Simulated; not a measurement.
# ZrC: electron bands, by element

ZrC (space group Fm3̄m, No. 225), with a = 4.730 Å. An LDA calculation by the program (a plane-wave cutoff of 420 eV and 14 × 14 × 14 k-points). The size of the dots shows how much of each state lies on each element, as shares of the weight projected on atoms.

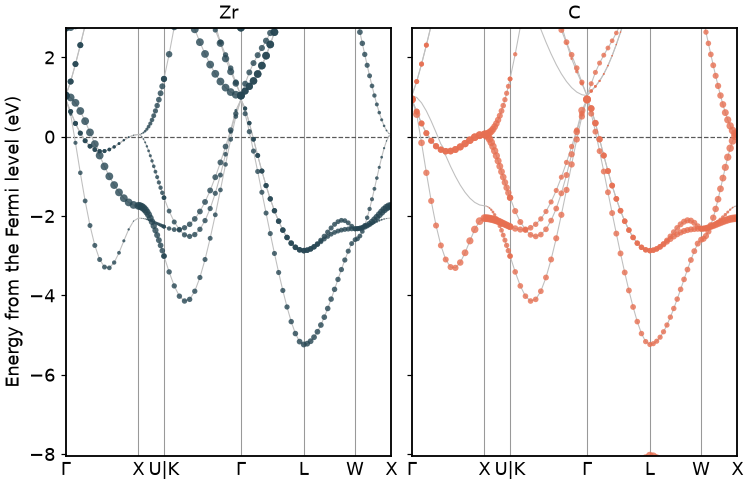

Within 0.3 eV of the Fermi level the states on these lines have 80 % of their weight on C and 20 % on Zr.

The run (SCF, bands and DOS, LDA, ZrC, 2 atoms, k-mesh 14×14×14, cutoff 420 eV, dense mesh 24×24×24) took 3.9 s on 2 threads of Arm Neoverse V2, shared host.
